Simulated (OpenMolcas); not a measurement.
# V⁴⁺ among point charges: CASSCF and CASPT2 levels and susceptibility

Aim: the splitting of the states of V⁴⁺ in the field of 6 point charges, its lowest levels with spin-orbit coupling and its magnetic susceptibility.

The numbers are computed with OpenMolcas 26.06 (state-averaged CASSCF and CASPT2, spin-orbit coupling by RASSI with atomic mean-field integrals), except any that are marked as measured or tabulated.

## 1. The system

| Item | Value |
| --- | --- |
| Species | V⁴⁺ (vanadium, Z = 23, 19 electrons) |
| Basis | ANO-RCC-VTZP [6s5p3d2f1g], 59 functions |
| Scalar Hamiltonian | DKH2, point nucleus |
| Inactive shells | 1s 2s 2p 3s 3p |
| Active space | 1 electron in 5 orbitals (3d) |
| Some configurations of this space | 3d |
| Orbitals | optimised for each spin and parity, averaged over all roots |

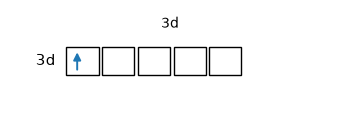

Outer shells as boxes.

The ion sits among 6 point charges of -2 e arranged as an octahedron (Oh), 1.91 Å from the ion.

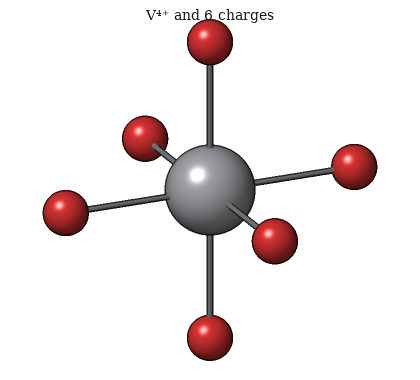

The ion and the point charges (red).

Each step is its own input file, run in one work folder so that later steps find the files of earlier ones. Labels, J, g values, rates, χT and fits are worked out afterwards by a script from the matrices that RASSI stores. The input lists half of the charges; inversion (Group=XYZ) makes the rest.

## 2. One- and two-electron integrals

File a.inp:

```
&GATEWAY
Coord
1

V 0.0 0.0 0.0
Basis=ANO-RCC-VTZP
Group=XYZ
NoMove
AngMom=0.0 0.0 0.0
AMFI
XField
3 Angstrom 0
1.910000 0.000000 0.000000 -2.000000
0.000000 1.910000 0.000000 -2.000000
0.000000 0.000000 1.910000 -2.000000
&SEWARD
```

Started as:

```bash
$ OMP_NUM_THREADS=1 MOLCAS_MEM=1689 MOLCAS_PROJECT=a pymolcas a.inp > a.log
```

Log:

```text
Basis set label: V.ANO-RCC...6S5P3D2F1G.

      Electronic valence basis set:
      ------------------
      Associated Effective Charge  23.000000 au
      Associated Actual Charge     23.000000 au
      Nuclear Model: Point charge

      Shell  nPrim  nBasis  Cartesian Spherical Contaminant
         s      21       6        X
         p      15       5        X
         d      10       3                 X
         f       6       2                 X
         g       4       1                 X
                  Relativistic Douglas-Kroll-Hess integrals:
                    - DKH order of Hamiltonian: 2
                    - DKH order of Properties : 0
                  Atomic mean-field integrals
```

## 3. CASSCF: doublets of even parity, 5 roots

File a.inp:

```
&RASSCF
FileOrb=start.orb
Symmetry=1
Spin=2
nActEl=1 0 0
Inactive=3 6
Ras2=5 0
CIRoot=5 5 1
SDav=5
CIMx=300
Iter=120 100
PrWF=0.3
OrbListing=Nothing
MaxOrb=0
>>> COPY $Project.JobIph JOB001
```

Started as:

```bash
$ OMP_NUM_THREADS=1 MOLCAS_MEM=1689 MOLCAS_PROJECT=a pymolcas a.inp > a.log
```

start.orb holds the contracted functions of the basis, ordered by shell, or the orbitals of the step before.

Log, shortened:

```text
[...]
      Number of active orbitals                  5
[...]
      Spin quantum number                      0.5
[...]
      Active orbitals                            5   0
[...]
      Number of CSFs                             5
      Number of root(s) required                 5
[...]
      Convergence after  9 iterations
[...]
      Natural orbitals and occupation numbers for root  1
      sym 1:   1.000000   0.000000   0.000000   0.000000   0.000000
      Natural orbitals and occupation numbers for root  2
      sym 1:  -0.000000   0.000000   0.000000   1.000000   0.000000
      Natural orbitals and occupation numbers for root  3
      sym 1:  -0.000000   1.000000   0.000000  -0.000000   0.000000
::    RASSCF root number  1 Total energy:   -958.00591800
::    RASSCF root number  2 Total energy:   -958.00591800
::    RASSCF root number  3 Total energy:   -958.00591800
::    RASSCF root number  4 Total energy:   -957.98341657
::    RASSCF root number  5 Total energy:   -957.98341657
```

## 4. RASSI: spin-orbit coupling between the states

File a.inp:

```
&RASSI
NrOfJobIphs=1 5
1 2 3 4 5
IphNames
JOB001
EJob
SpinOrbit
DIPRint=1.0
SOCoupling=1000.0
Subsets=2
Property=9
'ANGMOM' 1 'ANGMOM' 2 'ANGMOM' 3 'MLTPL  1' 1 'MLTPL  1' 2 'MLTPL  1' 3
'AMFI' 1 'AMFI' 2 'AMFI' 3
SOProperty=3
'ANGMOM' 1 'ANGMOM' 2 'ANGMOM' 3
```

Log, shortened:

```text
SPIN-FREE ENERGIES:
  (Shifted by EMIN (a.u.) =       -958.0059180047)
 SF State       Relative EMIN(au)   Rel lowest level(eV)    D:o, cm**(-1)      L_eff
     1             0.0000000000        0.0000000000              0.0000         2.0
     2             0.0000000000        0.0000000000              0.0000         2.0
     3             0.0000000000        0.0000000000              0.0000         2.0
     4             0.0225014334        0.6122951966           4938.4938         2.0
     5             0.0225014334        0.6122951966           4938.4938         2.0
     Dipole printing threshold changed to   1.00000000E+00
Eigenvalues of complex Hamiltonian:
   -----------------------------------
  (Shifted by EMIN (a.u.) =       -958.0059180047)
 SO State       Relative EMIN(au)   Rel lowest level(eV)    D:o, cm**(-1)     J-value
     1            -0.0006246112        0.0000000000              0.0000         1.7
     2            -0.0006246112        0.0000000000              0.0000         1.6
     3            -0.0006246112        0.0000000000              0.0000         1.4
     4            -0.0006246112        0.0000000000              0.0000         1.3
     5             0.0010894757        0.0466426814            376.1986         2.0
     6             0.0010894757        0.0466426814            376.1986         2.0
     7             0.0225813068        0.6314651963           5093.1103         2.2
     8             0.0225813068        0.6314651963           5093.1103         2.2
     9             0.0225813068        0.6314651963           5093.1103         1.2
    10             0.0225813068        0.6314651963           5093.1103         1.2
Weights of the five most important spin-orbit-free states for each spin-orbit state.
[...]
```

Time for these steps: 1.6 s (1 thread of Arm Neoverse V2, shared host).

Spin-free states, with their symmetry labels:

```
state  degeneracy  E (cm-1)  free-ion L (%)
  2T2           3         0         D (100)
   2E           2      4938         D (100)
```

With spin-orbit coupling:

```json
{"E (cm-1)": "0.0", "Degeneracy": "4", "Label": "Γ8", "2S+1": "2", "g": ""}
{"E (cm-1)": "376.2", "Degeneracy": "2", "Label": "Γ7", "2S+1": "2", "g": "2.00 2.00 2.00"}
{"E (cm-1)": "5093", "Degeneracy": "4", "Label": "Γ8", "2S+1": "2", "g": ""}
```

Principal g values are given for doublets only; a zero marks a field direction without first-order Zeeman splitting.

Powder χT (cm³ K/mol): 0.01 at 2 K, 0.01 at 5 K, 0.02 at 10 K, 0.03 at 20 K, 0.08 at 50 K, 0.14 at 100 K, 0.21 at 150 K, 0.27 at 200 K, 0.32 at 250 K, 0.36 at 300 K.

A ligand-field fit to the states below 45000 cm-1 gives 10Dq = 4938 cm-1, the gap between the two states.

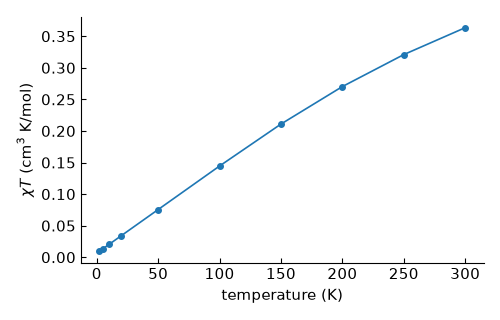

χT against temperature.

Orbitals of the lowest block (energies include the constant potential of the surroundings):

```
shell     space  energy (hartree)  mean occupation  ⟨r²⟩ (bohr²)
   1s  inactive         -201.5969            2.000       0.00589
   2s  inactive          -22.9578            2.000         0.110
   2p  inactive          -18.8580            6.000        0.0915
   3s  inactive           -1.8728            2.000         0.977
   3p  inactive           -0.6335            6.000          1.11
   3d      RAS2                              1.000          1.48
```

## 5. CASPT2: IPEA 0.25, imaginary shift 0.1 (closed shells correlated: 3s 3p)

File a.inp:

```
>>> COPY JOB001 $Project.JobIph
&CASPT2
Multistate=5 1 2 3 4 5
NoMult
Frozen=2 3
IPEA=0.25
Imaginary=0.1
MaxIter=60
WThr=0.0 0.3 0.05
PrWF=0.5
NoMix
```

Log:

```text
Orbital specifications:
      -----------------------

      Symmetry species                           1   2
                                                ag  au
      Frozen orbitals                            2   3
      Inactive orbitals                          1   3
      Active orbitals                            5   0
      Secondary orbitals                        22  23
      Deleted orbitals                           0   0
      Number of basis functions                 30  29
Type of calculation                        SS-CASPT2
      Fock operator                              state-specific
      IPEA shift                                 0.25
      Real shift                                 0.00
      Imaginary shift                            0.10
      The input orbitals will be transformed to quasi-canonical
Reference energy:        -958.0059180047
      E2 (Non-variational):      -0.2658027031
      Shift correction:          -0.0000702951
      E2 (Variational):          -0.2658729982
      Total energy:            -958.2717910030
      Residual norm:              0.0000000391
      Reference weight:           0.96129
      Contributions to the CASPT2 correlation energy
      Active & Virtual Only:          0.0000000000
      One Inactive Excited:          -0.0559952546
      Two Inactive Excited:          -0.2098074486
Reference energy:        -958.0059180047
      E2 (Non-variational):      -0.2662710528
      Shift correction:          -0.0000707580
      E2 (Variational):          -0.2663418108
      Total energy:            -958.2722598155
      Residual norm:              0.0000000395
      Reference weight:           0.96114
      Contributions to the CASPT2 correlation energy
      Active & Virtual Only:          0.0000000000
      One Inactive Excited:          -0.0564684936
      Two Inactive Excited:          -0.2098025591
::    CASPT2 Root  1     Total energy:   -958.27179100
::    CASPT2 Root  2     Total energy:   -958.27225982
::    CASPT2 Root  3     Total energy:   -958.27225979
::    CASPT2 Root  4     Total energy:   -958.24940345
::    CASPT2 Root  5     Total energy:   -958.24949114
```

Time for this run: 0.62 s (1 thread of Arm Neoverse V2, shared host).

SS-CASPT2: lowest energy less the reference's lowest, -0.2662 hartree; reference weights 0.961.

States without spin-orbit coupling:

```
state  degeneracy  E (cm-1)  free-ion L (%)
  2T2           3         0         D (100)
   2E           2      4972         D (100)
```

With spin-orbit coupling:

| E (cm-1) | Degeneracy | Label | 2S+1 | g |
| --- | --- | --- | --- | --- |
| 0 | 4 | Γ8 | 2 |  |
| 380 | 2 | Γ7 | 2 | 2.00 2.00 2.00 |
| 5130 | 4 | Γ8 | 2 |  |

Powder χT (cm³ K/mol): 0.01 at 2 K, 0.01 at 5 K, 0.02 at 10 K, 0.03 at 20 K, 0.08 at 50 K, 0.14 at 100 K, 0.21 at 150 K, 0.27 at 200 K, 0.32 at 250 K, 0.36 at 300 K.

A ligand-field fit to the states below 45000 cm-1 gives 10Dq = 4972 cm-1, the gap between the two states.

## 6. The methods side by side

A. CASSCF
B. SS-CASPT2, IPEA 0.25, imaginary shift 0.1 (closed shells correlated: 3s 3p)

```
method  ground state  first state of that spin (cm-1)  first gap with spin-orbit (cm-1)  χT at 300 K
     A           2T2                          2E 4938                             376.2         0.36
     B           2T2                          2E 4972                             376.1         0.36
```

## 7. Results

```
                                            quantity                                                                        value
                                              method  SS-CASPT2, IPEA 0.25, imaginary shift 0.1 (closed shells correlated: 3s 3p)
                              spin-free ground state                                              2T2, 3-fold in its orbital part
first state of the same spin within the active space                                                              2E at 4970 cm⁻¹
                                        lowest level                                                                    4-fold Γ8
                                          next level                                                                   376.1 cm⁻¹
                                         χT at 300 K                                                               0.36 cm³ K/mol
                           effective moment at 300 K                                                                      1.71 μB
```

Cost by method:

```
                                              method  time of its own steps  time with the reference
                                           A. CASSCF                  1.6 s                    1.6 s
B. SS-CASPT2, IPEA 0.25, imaginary shift 0.1, +3s 3p                 0.62 s                    2.2 s
```

Times are of one thread on a shared host.

**Reading.** The spin-free ground state (2T2) comes to 100 % from free-ion D terms and keeps the highest spin of the shell. χT at 300 K is 0.36, against 0.38 cm³ K/mol for the spin alone; near agreement at one temperature doesn't show that the orbital moment is quenched. A ligand-field fit to the states below 45000 cm-1 gives 10Dq = 4972 cm-1, the gap between the two states. CASPT2 does not keep the components of a term degenerate, and the means are used. The field of point charges can differ much from that of real complexes. Point charges carry no covalency, so the field is a model and not that of real ligands.
